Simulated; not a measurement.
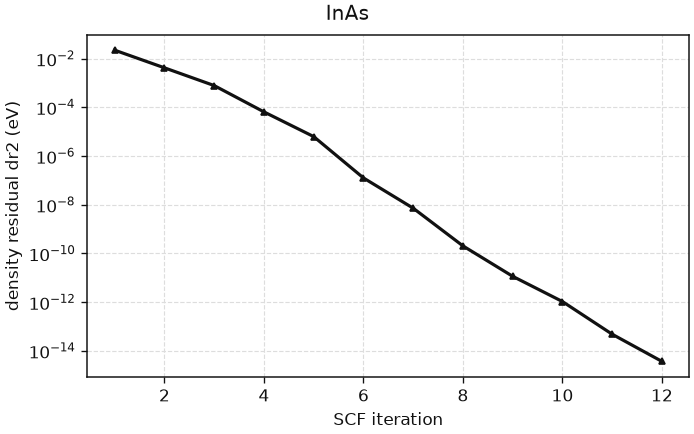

The plot shows the SCF iterations of a calculation: density residual dr2. The starting density is a sum of atomic densities corrected by a trained network.

InAs (4 atoms in the cell), run with an electronic-structure code.

```
crystal:
  lattice:
    - [4.3098883917, 0.0, 0.0]
    - [-2.1549441959, 3.7324728347, 0.0]
    - [0.0, 0.0, 7.0818794163]
  atoms:
    - { symbol: In, position: [0.6666666667, 0.3333333333, 0.5005342991] }
    - { symbol: In, position: [0.3333333333, 0.6666666667, 0.0005342991] }
    - { symbol: As, position: [0.6666666667, 0.3333333333, 0.8749657009] }
    - { symbol: As, position: [0.3333333333, 0.6666666667, 0.3749657009] }
basis:
  ecutwfc: 500
kpoints:
  mp_grid: { grid: [12, 12, 6] }
hamiltonian:
  xc: r2scan
scf:
  occupations: { method: gaussian, width: 0.01 }
  convergence: { dr2_threshold: 1.0e-14 }
  max_iter: 75
output:
  forces: true
  eigenvalues: true
  stress: true
```

Command:
```bash
dft run input.yaml --threads 1 --pin off --max-ram 2560MiB --backend cpu --events-out ev --progress --plain --runs-dir out
```

### How did this run end?

Converged, in 12 iterations. The residual falls at every step. From the first spectrum the program read the system as an insulator and chose the Resta preconditioner.

### Read the residual at the first and at the last step drawn.

It starts near 0.02 and ends near 4 × 10⁻¹⁵ eV.

### Is anything amiss with this input?

The input holds an odd setting (a threshold meant to be out of reach), but it does no harm here.

Cost: the run behind this (4 atoms in its input) took 82 s of wall time on one thread of Intel Xeon Platinum 8375C (Ice Lake), with a peak memory of 0.74 GiB. The host was shared, so the time is rough. The program was a development build.
